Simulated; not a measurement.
# Bands by layer and vacuum level of the (100) face of CsCl-type AlCo (slab Al4Co3), part 3 of 4

Aim: the bands that angle-resolved photoemission would see on the (100) face of CsCl-type AlCo (slab Al4Co3), and the vacuum level.

DFT, LDA, plane-wave PAW, default files, scalar-relativistic.

So far, work function, upper face (eV): step 3 (relaxing the atoms) 3.86.

## Step 4: Bands by layer

This is the main run. States are solved along the surface zone's path and weighed by where they lie along the normal, since photoemission sees the top layers.

input.yaml

```yaml
crystal:
  lattice:
    - [2.81940321, 0.0, 0.0]
    - [0.0, 2.81940321, 0.0]
    - [0.0, 0.0, 21.45820963]
  atoms:
    - { symbol: Al, position: [1.0, 1.0, 0.6936240348] }
    - { symbol: Co, position: [0.5, 0.5, 0.6341759944], spin: 2.0 }
    - { symbol: Al, position: [1.0, 1.0, 0.565695211] }
    - { symbol: Co, position: [0.5, 0.5, 0.5], spin: 2.0 }
    - { symbol: Al, position: [1.0, 1.0, 0.434304789] }
    - { symbol: Co, position: [0.5, 0.5, 0.3658240056], spin: 2.0 }
    - { symbol: Al, position: [1.0, 1.0, 0.3063759652] }
magnetization:
  spin_polarized: true
kpoints:
  mp_grid: { grid: [14, 14, 1] }
scf:
  occupations: { method: fermi_dirac, width: 0.05 }
  n_extra_bands: 8
hamiltonian:
  xc: lda
  pseudopotentials: { kind: paw }
output:
  forces: true
  write_potential: true
  volumetric_format: []
  efg: { contact_densities: true }
  dos:
    projected: true
    de: 0.05
    e_range: [-30, 12]
    method: { smearing: { sigma: 0.15, scheme: gaussian } }
  eigenstates:
    kpoints:
      - [0.5, 0.5, 0.0]
      - [0.475, 0.475, 0.0]
      - [0.45, 0.45, 0.0]
      - [0.425, 0.425, 0.0]
      - [0.4, 0.4, 0.0]
      - [0.375, 0.375, 0.0]
      # [... 40 more points ...]
      - [0.5, 0.42857143, 0.0]
      - [0.5, 0.46428571, 0.0]
    e_range: [-8.0, 4.0]
    unfold:
      supercell_matrix: [[1, 0, 0], [0, 1, 0], [0, 0, 1]]
      layers:
        axis: 3
        edges: [0.119968, 0.400064, 0.406311, 0.593689, 0.599935, 0.880032]
```

Command:

```sh
$ dft run input.yaml --threads 2 --pin off --max-ram 6144MiB --backend cpu --events-out ev --progress --plain --runs-dir out
```

Numbers of over 12 decimals in the logs are rounded to 6 here.

Log:

```text
[...]
Crystal: 7 atoms, lattice volume = 170.572 Å³
Basis set: ecut = 420 eV, 3379 PW (Γ)
Bands: 40, of which v1, the nominal top of the filled ones, is band 32 counted from 1 (31 counted from 0)
Symmetry: 16 space group operations
[...]
k-points: 36 of 196
[...]
Starting moments: Σ|m| = 6 μB on 3 of 7 sites
[...]
SCF iter   1: F=—  HF=-17240.360293 eV  |F-HF|=—  |Δ(HF+E_count)|=         —  Δρ=9.64e-2 (↑9.64e-2 ↓7.38e-2)  dr2=2.20e1  dr2_m=1.06e1  M=1.387 μB ∫|m|=1.967 μB  β_m=0.30  ethr=3.10e-3  ⟨swp⟩=12.3  Hψ=16457  notcnv=0
[...]
SCF iter  21: F=-17242.359882 eV  HF=-17242.359882 eV  |F-HF|=5.82e-11  |Δ(HF+E_count)|=  3.27e-11  Δρ=4.14e-8 (↑4.14e-8 ↓2.39e-8)  dr2=1.21e-11  dr2_m=4.49e-13  M=0.935 μB ∫|m|=1.053 μB  ethr=1.00e-12  ⟨swp⟩=5.1  Hψ=13398  notcnv=0
SCF 1 converged in 21 iterations: F = -17242.359882 eV  dr2 = 1.21e-11
[...]
Symmetry: 8 space group operations
SCF iter   1: F=—  HF=-17240.380154 eV  |F-HF|=—  |Δ(HF+E_count)|=         —  Δρ=8.88e-2 (↑8.88e-2 ↓8.12e-2)  dr2=2.21e1  dr2_m=1.04e1  M=0.502 μB ∫|m|=1.947 μB  β_m=0.30  ethr=3.10e-3  ⟨swp⟩=11.6  Hψ=16564  notcnv=0  defer=14
[...]
SCF iter  12: F=—  HF=-17242.355690 eV  |F-HF|=—  |Δ(HF+E_count)|=   7.63e-6  Δρ=2.31e-4 (↑1.26e-4 ↓2.31e-4)  dr2=2.64e-5  dr2_m=4.86e-5  M=0.013 μB ∫|m|=0.739 μB  β_m=0.94  ethr=1.78e-7  ⟨swp⟩=2.0  Hψ=3758  notcnv=0  defer=67
[...]
SCF converged after 21 iterations
an eigenvalue changed by more than its tolerance at an iteration that met the thresholds in force, so the SCF went on 4 times, its first undamped step at iteration 18: the last check found none over its tolerance
Magnetization: 0.9349 μB (31.9675 up, 31.0325 down)
Absolute magnetization: 1.0543 μB (∫|ρ↑−ρ↓|, with the PAW one-centre terms)
[...]
Per-site moments (μB) at R_I (Å): [(0.00680234, 0.976310), (0.372255, 0.976310), (-0.0064124, 1.007191), (0.128480, 1.007191), (-0.0064124, 1.007191), (0.372255, 0.976310), (0.00680234, 0.976310)]
Free energy (F): -17242.359882 eV
[...]
Internal energy: -17242.319190 eV  (E = F + TS)
E sigma→0 (E₀):  -17242.339536 eV
Entropy (-TS):   -0.040692 eV (-5.813 meV/atom)
Fermi energy:    4.743913 eV
[...]
--- Forces (eV/Å), atoms counted from 1 ---
  atom   1  Al     0.00000000     0.00000000    -0.02739193
  atom   2  Co     0.00000000     0.00000000     0.00780802
  atom   3  Al     0.00000000     0.00000000    -0.11945249
  atom   4  Co     0.00000000     0.00000000     0.00000000
  atom   5  Al     0.00000000     0.00000000     0.11945249
  atom   6  Co     0.00000000     0.00000000    -0.00780802
  atom   7  Al     0.00000000     0.00000000     0.02739193
  max |Σ_I F_I| component: 6.94e-18 eV/Å
[...]
atom   1  Al V_zz =    +3.671439   η = 0.0000   by run symmetry: allowed
[...]
atom   2  Co V_zz =    -0.363827   η = 0.0000   by run symmetry: allowed
[...]
atom   3  Al V_zz =    -0.142543   η = 0.0000   by run symmetry: allowed
[...]
atom   4  Co V_zz =    -0.197886   η = 0.0000   by run symmetry: allowed
[...]
atom   5  Al V_zz =    -0.142543   η = 0.0000   by run symmetry: allowed
[...]
atom   6  Co V_zz =    -0.363827   η = 0.0000   by run symmetry: allowed
[...]
atom   7  Al V_zz =    +3.671439   η = 0.0000   by run symmetry: allowed
[...]
--- Band table (eV; the first three rows and the last of 72) ---
  k-point 0 ↑: bands = [... 28 lower, 3.6521, 3.6559, 3.9864, 4.2479, 4.3190, 5.6685, 7.4151, 8.1382, ... 4 higher]
  k-point 1 ↑: bands = [... 28 lower, 3.5990, 3.6454, 3.9366, 4.2747, 4.3872, 5.7555, 7.5057, 8.2301, ... 4 higher]
  k-point 2 ↑: bands = [... 28 lower, 3.4561, 3.6625, 3.8021, 4.3402, 4.5670, 5.9875, 7.7069, 8.3962, ... 4 higher]
  k-point 35 ↓: bands = [... 28 lower, 4.6127, 4.6277, 4.6367, 5.6794, 5.6794, 7.2321, 7.3071, 7.3484, ... 4 higher]
```

Elapsed: 91 s, on 2 threads of Arm Neoverse V1, shared host; peak memory 0.65 GiB; 3 min of CPU time.

Numbers from this step:

```
free energy                                    : -17242.3599 eV
energy at zero smearing                        : -17242.3395 eV
smearing term TS                               : 0.04069 eV
Fermi energy                                   : 4.744 eV
magnetization                                  : 0.9349 μB
absolute magnetization                         : 1.054 μB
site moments                                   : 0.006802, 0.3723, -0.006412, 0.1285, -0.006412, 0.3723, 0.006802 μB
share of occupied states in no projected shell : 0.0162 of the occupied states in the window
DOS at the Fermi level                         : 4.967 states/eV/cell
work function, upper face                      : 3.842 eV
work function, lower face                      : 3.842 eV
```

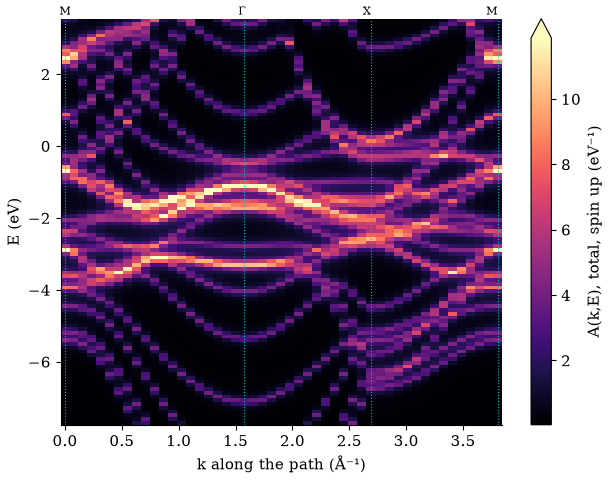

A(k,E), total, spin up over k along the path and E. Zero: Fermi level.

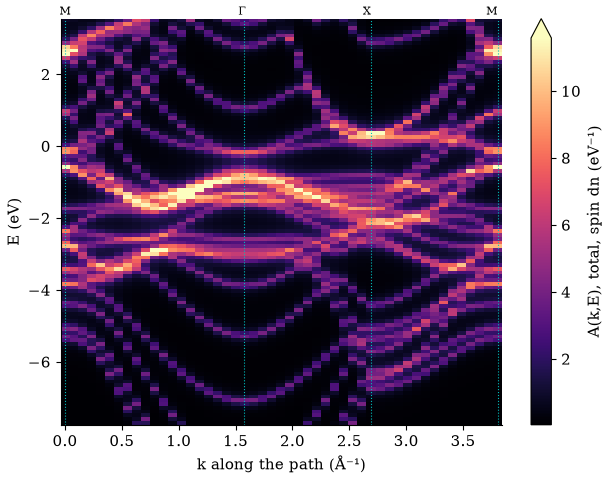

A(k,E), total, spin dn over k along the path and E. Zero: Fermi level.

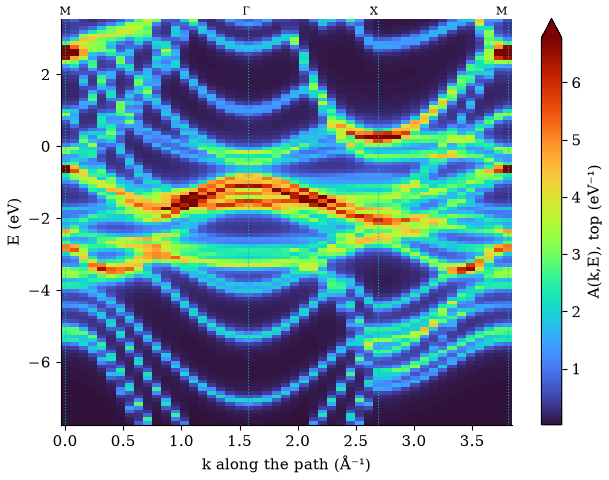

A(k,E), top over k along the path and E. Zero: Fermi level.

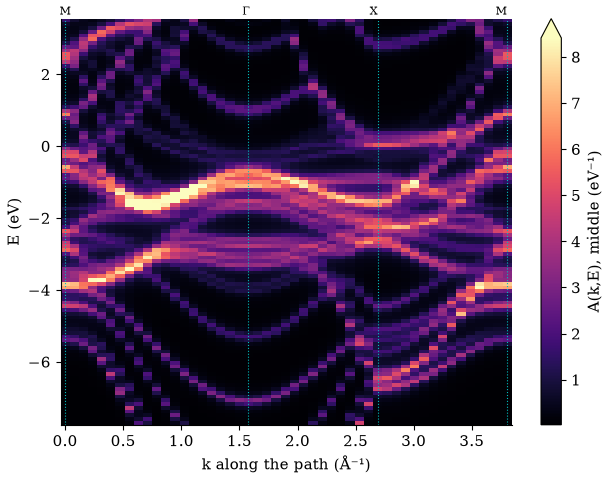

A(k,E), middle over k along the path and E. Zero: Fermi level.

Peaks of A(k,E) at the labelled points: for each region the eleven nearest the zero at most, each over 6 % of that point's highest, and the highest may be left out; weight and spread sum the levels within three half widths or 0.3 eV, so near peaks share levels. Peaks of the spectral function, the first 40 of 99 rows:

```csv
point,weight on,E (eV),A (1/eV),weight near the peak,rms spread of levels (eV)
M,total,-3.46,11.25,4,0.069
M,total,-2.86,16.83,6,0.076
M,total,-2.4,17.03,5,0.111
M,total,-2.06,5.595,1,0
M,total,-1.74,4.875,1,0
M,total,-0.92,6.386,6,0.105
M,total,-0.64,25.15,8,0.104
M,total,-0.12,13.57,4,0.066
M,total,0.9,13.04,4,0.04
M,total,2.5,20.72,12,0.135
M,total,2.6,20.8,12,0.135
M,top,-3.46,3.696,1.375,0.069
M,top,-2.86,5.347,1.85,0.066
M,top,-2.4,5.314,1.408,0.088
M,top,-2.06,2.092,0.397,0
M,top,-1.74,1.828,0.386,0
M,top,-0.92,1.876,2.111,0.093
M,top,-0.64,8.7,2.662,0.093
M,top,-0.12,4.214,0.996,0.009
M,top,0.9,3.34,1.018,0.04
M,top,2.5,7.442,4.468,0.13
M,top,2.62,8.185,4.468,0.13
M,middle,-2.86,5.944,2.228,0.089
M,middle,-2.7,4.486,2.968,0.185
M,middle,-2.4,6.065,2.074,0.129
M,middle,-2.08,1.251,0.17,0
M,middle,-1.74,1.048,0.19,0
M,middle,-0.92,2.56,1.688,0.126
M,middle,-0.62,7.349,2.048,0.035
M,middle,-0.26,5.432,2.003,0.074
M,middle,-0.14,5.176,2.003,0.074
M,middle,0.9,6.188,1.911,0.04
M,middle,2.5,5.583,2.936,0.131
Γ,total,-2.6,5.709,3,0.111
Γ,total,-1.72,11.77,6,0.084
Γ,total,-1.56,18.62,8,0.151
Γ,total,-1.32,12.62,10,0.205
Γ,total,-1.1,20.28,10,0.164
Γ,total,-0.98,15.88,9,0.133
Γ,total,-0.82,15.33,10,0.157
```

The DOS has structure finer than the step of the table below, so its rows give means over 2 eV, whole bins alone (the curve runs from -12.9 to 3.23 eV). Peaks (eV: height): total -2.8: 9.07, -1.5: 14.4, 0.3: 6.05; Co 3d -2.8: 6.37, -1.5: 13.2, 0.2: 3.59; Al 3p -8.7: 0.591, -2.9: 2.49, 0.4: 2.01, 2.4: 0.980; Al 3s -8.7: 0.507, -6.7: 0.980, -6.1: 0.854, -5.3: 0.857; Co 4s -10.1: 0.272, -9.4: 0.280, -8.7: 0.334, -8.0: 0.267.

* holds the states left over by the projection beside any projected weight of its own. The DOS by E, zero at the Fermi level; means over each step; values in states/eV/cell:

```csv
E (eV),total,Co 3d,Al 3p,Al 3s,Co 4s,Co 4p*
-10,0.556,0.00319,0.168,0.192,0.189,0.00336
-8,1.12,0.0410,0.470,0.395,0.199,0.0136
-6,2.14,0.462,0.750,0.787,0.114,0.0317
-4,4.24,2.32,1.36,0.328,0.158,0.0736
-2,9.59,8.13,1.14,0.0423,0.0877,0.194
0,4.19,2.55,1.20,0.224,0.0952,0.118
2,2.06,0.470,1.01,0.276,0.109,0.195
```

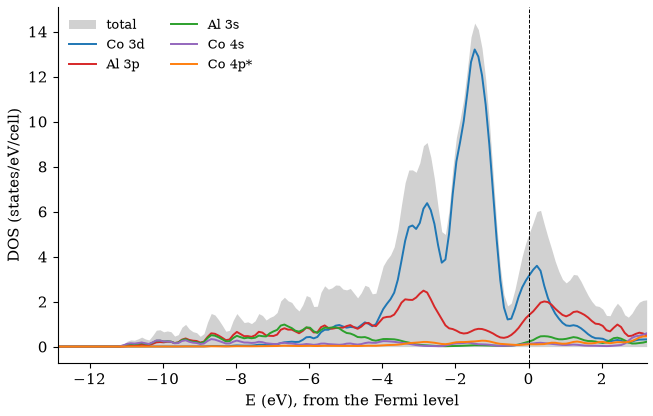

DOS against E.

Sums over each group's atoms; a table of it gives point samples, which can step over narrow peaks. DOS of the group against E, zero at the Fermi level; 7 of 12 lines; values in states/eV:

```csv
E (eV),layer 2: Co 3d,other layers: Co 3d,middle: Co 3d,other layers: Al 3p,layer 1: Al 3p,layer 3: Al 3p,other layers: Al 3s
-12,0,0,0,0,0,0,0
-10,9.5e-4,9.5e-4,8.6e-4,0.0997,0.0352,0.0645,0.123
-8,0.0140,0.0140,0.0168,0.287,0.113,0.174,0.213
-6,0.147,0.147,0.125,0.399,0.179,0.220,0.411
-4,0.536,0.536,0.489,0.602,0.228,0.374,0.160
-2,2.76,2.76,2.25,0.363,0.183,0.180,0.0137
0,1.07,1.07,0.977,0.693,0.542,0.151,0.113
2,0.0992,0.0992,0.146,0.464,0.295,0.169,0.0903
```

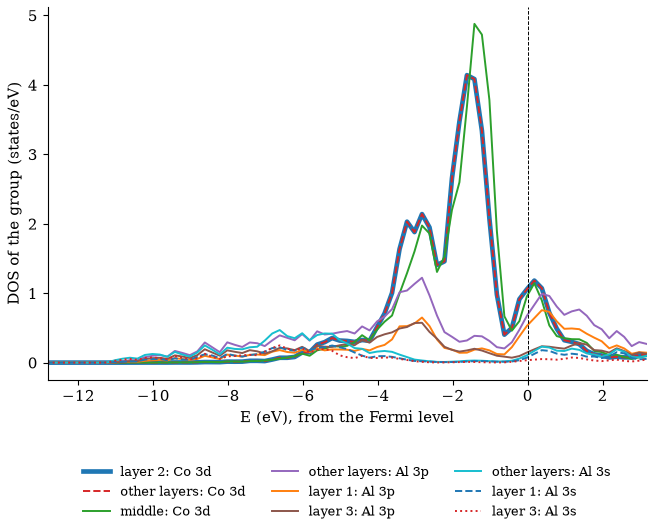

DOS of the group, plotted against E.

This run's widths, added to any smearing of the DOS itself: Gaussian 0.35 eV, Lorentzian 0.05 eV plus 0.08 an eV of depth. Table of intensity by binding energy, zero at the Fermi level; values in % of the maximum within 13 eV:

```csv
binding energy (eV),21.2 eV,100 eV,600 eV,1486.7 eV,5414.7 eV
0,15.3,14.7,14.7,15.6,23.6
2,66.2,66.4,66.0,66.3,70.0
4,19.6,17.2,17.7,21.2,53.0
6,10.0,5.34,6.49,11.9,56.7
8,4.20,1.50,2.29,6.11,41.5
10,2.10,0.617,1.14,3.62,28.5
12,-,0.159,0.227,0.545,3.71
```

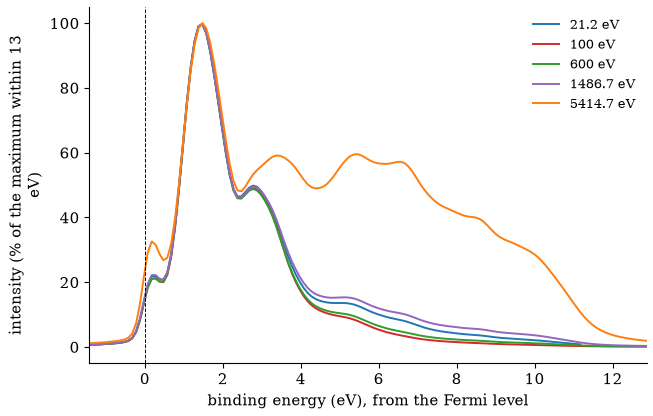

Intensity against binding energy.

Maxima picked by a test of local sharpness, so broad peaks and shoulders can be missing; peaks within 0.45 eV of a curve's cut are left out. Valence peaks, by row:

```csv
photon energy (eV),binding energy (eV),height (% of the maximum within 13 eV),main shell,its share (%)
21.2,2.8,49.86,Co 3d,93.63
21.2,1.45,100,Co 3d,97.73
21.2,0.2,22.14,Co 3d,90.9
100,2.8,49.2,Co 3d,96.89
100,1.45,100,Co 3d,99.32
100,0.25,21.39,Co 3d,96.41
600,2.8,48.81,Co 3d,96.85
600,1.45,100,Co 3d,99.03
600,0.25,21.35,Co 3d,95.64
1487,2.8,49.53,Co 3d,93.71
1487,1.45,100,Co 3d,97.32
1487,0.2,22.49,Co 3d,88.94
5415,6.55,57.21,Al 3s,72.06
5415,5.4,59.56,Al 3s,70.01
5415,3.4,59.15,Co 3d,47.51
5415,1.45,100,Co 3d,81.36
5415,0.2,32.8,Co 3d,50.96
```

From the Fermi level. Table of planar mean, electrostatic potential by z:

```csv
z (Å),"planar mean, electrostatic potential (eV)"
0,3.84
1,3.84
2,3.84
3,3.82
4,3.69
5,2.60
6,-4.77
7,-7.66
8,-13.2
9,-6.05
10,-7.23
11,-12.0
12,-5.99
13,-7.73
14,-11.9
15,-6.26
16,0.619
17,3.45
18,3.80
19,3.84
20,3.84
21,3.84
```

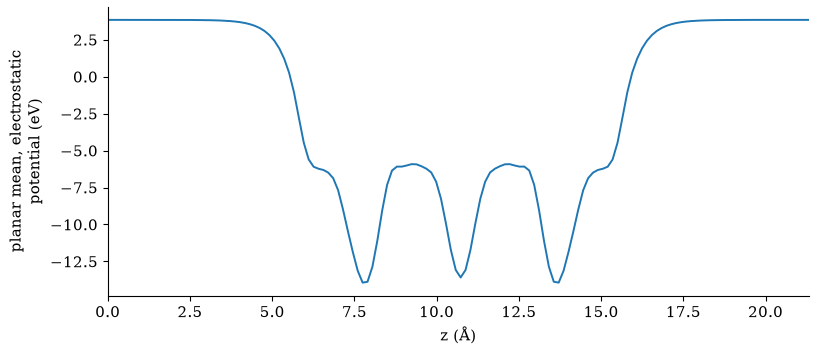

Planar mean, electrostatic potential, plotted against z.

The intensity has structure finer than the step of the table below, so its rows give means over 2 eV, whole bins alone (the curve runs from -12.9 to 1.43 eV). Peaks (eV: height): Al K-beta -3.0: 100.0; Al K-beta, E along x -2.9: 109; Al K-beta, E along y -2.9: 109; Al K-beta, E along z -3.1: 83.5, -0.2: 56.4; Al L2,3 -5.5: 99.9, -0.1: 19.6.

Shapes are the site's partial DOS without matrix elements, which overweights lines from ligand s bands. Intensity against emission energy less the core level's binding energy, zero at the Fermi level; means over each step; values in % of the unpolarised maximum:

```csv
emission energy less the core level's binding energy (eV),Al K-beta,"Al K-beta, E along x","Al K-beta, E along y","Al K-beta, E along z","Al L2,3",Co L-alpha
-10,10.8,10.9,10.9,10.5,25.2,0.594
-8,25.5,26.3,26.3,23.9,53.8,1.56
-6,41.0,43.9,43.9,35.2,95.8,6.44
-4,71.3,75.8,75.8,62.4,48.3,26.3
-2,61.8,69.1,69.1,47.1,8.95,74.9
0,22.8,18.3,18.3,29.1,6.39,23.0
```

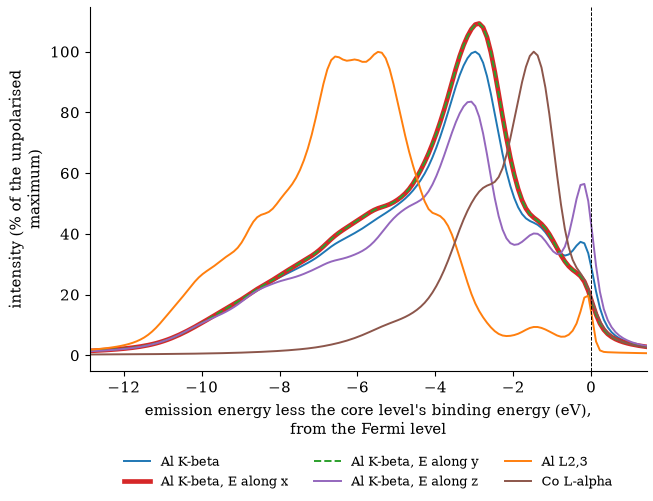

Intensity against emission energy less the core level's binding energy.

Sums over each group's atoms; left-over states aren't shared out by site. Site centres, by row:

```csv
group,element,shell,occupied states,centre of occupied part (eV),centre up to the window's top (eV)
layer 1,Al,3s,0.9417,-6.063,-4.025
layer 1,Al,3p,2.01,-3.836,-1.858
layer 2,Co,4s,0.5239,-6.545,-4.434
layer 2,Co,3d,8.225,-2.257,-1.886
layer 3,Al,3s,0.8446,-6.59,-5.473
layer 3,Al,3p,2.221,-4.511,-3.178
middle,Co,4s,0.5218,-6.153,-4.263
middle,Co,3d,8.218,-2.06,-1.715
other layers,Al,3s,1.786,-6.312,-4.649
other layers,Al,3p,4.231,-4.19,-2.468
other layers,Co,4s,0.5239,-6.545,-4.434
other layers,Co,3d,8.225,-2.257,-1.886
```

Recipe: projected DOS times atomic cross section and asymmetry factor (linear light, 0° from the polarisation), occupied states only, Fermi edge at 300 K, a Lorentzian width of 0.05 eV growing by 0.08 eV per eV of binding energy, and a resolution of 0.35 eV. Each atom is damped by exp[−depth/(λ cos θ)], θ = 0° from the normal, λ from the universal curve. Curves are cut 10 eV under the photon energy, above any shell that the free atom's threshold puts out of reach, or at the lower edge of the window: 11.2 eV at 21.2 eV, 12.9 eV at 100 eV, 12.9 eV at 600 eV, 12.9 eV at 1486.7 eV and 12.9 eV at 5414.7 eV. A star in tables and legends marks shells that hold the states left over by the projection (1.6 % of the filled ones), a stand-in for orbitals that the files don't project on. Matrix elements of the solid and inelastic losses aren't modelled, nor non-dipole terms, which matter above 3 keV.

Share of each shell in the spectrum's area (%), by photon energy:

```csv
shell,21.2 eV,100 eV,600 eV,1486.7 eV,5414.7 eV
Al 3s,10.2,1.7,4.1,12.2,37.6
Al 3p,2.8,2.5,1.9,2.1,1.4
Co 4s,1.2,0.3,1.3,5.2,27.9
Co 3d,84.6,95.4,92.6,79.9,32.1
```

Regions along c: top from 12.9 to 18.9 Å, middle from 8.7 to 12.7 Å.

States with weight above 0.08 nearest the zero at Γ of the zone, within the window kept, -8.0 to 3.5 eV (levels that the program groups as degenerate share a row):

```csv
E (eV),"weight, total","weight, top","weight, middle",spin
-0.96,2.00,0.43,1.14,down
-0.83,1.00,0.47,0.06,down
-0.82,1.00,0.50,0.00,down
-0.76,1.00,0.01,0.99,up
-0.66,1.00,0.03,0.95,down
-0.50,1.00,0.40,0.19,up
-0.42,1.00,0.47,0.06,up
-0.20,1.00,0.41,0.16,down
-0.17,1.00,0.47,0.04,down
0.93,1.00,0.26,0.45,up
```

The largest force component on a free atom is 0.027 eV/Å, so the atoms are at rest for these settings too. At the Fermi level the DOS is 4.97 states/eV a cell, and on the broadened curves Co 3d holds 63 % of the total there.

(Part 3 of 4 ends here.)

[Logs are printed without paths, hosts, clocks, repeated set-up lines and the standing remarks that a program may print on its own settings, such as how far it seeks lower states.]

[Hosts, paths, dates, database ids (printed as entryN), source tags and the programs' standing remarks are cut or masked in the printed files.]

[Maps of the electrostatic potential energy from the program leave out the sawtooth potential of an applied field or a dipole correction, so their vacuum need not be flat; work functions include it.]
